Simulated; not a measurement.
# Counting the atoms in a cell of Sb

Sb, cubic, space group Im3̄m (No. 229); a = 3.729 Å. Cell and atoms were relaxed with PBEsol.

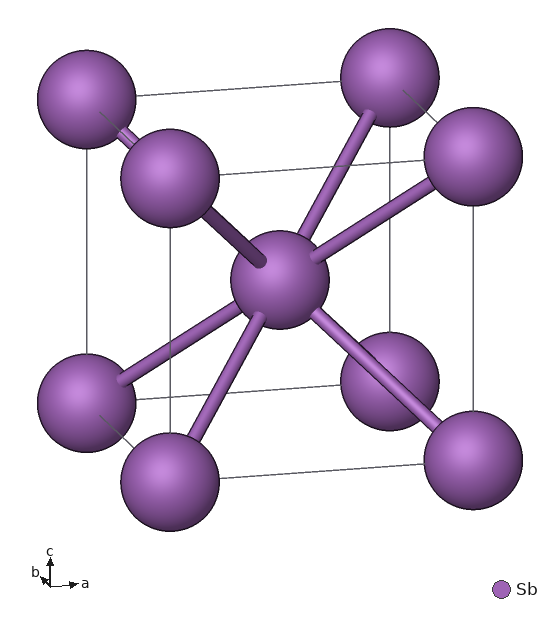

The picture shows more atoms than one cell owns: a corner is shared by eight cells, an edge by four and a face by two. That gives:

| element | place | drawn | share of each | atoms |
| --- | --- | --- | --- | --- |
| Sb | at a corner | 8 | 1/8 | 1 |
| Sb | inside | 1 | 1 | 1 |

So the cell holds 2 Sb.

Its volume is 51.85 Å³ and the atoms in it weigh 243.52 u, so the density is 243.52 × 1.6605 / 51.85 = 7.80 g/cm³.

Sb normally takes another structure (R3̄m).

The underlying crystal structure is not the ambient form of Sb, or its cell was measured under non-ambient conditions.

Cost of the run (cell relaxation, PBEsol, Sb, 1 atom, k-mesh 16×16×16, cutoff 420 eV): 3 s of wall time on 4 threads of AMD EPYC 7R43 (Zen 3), shared host.
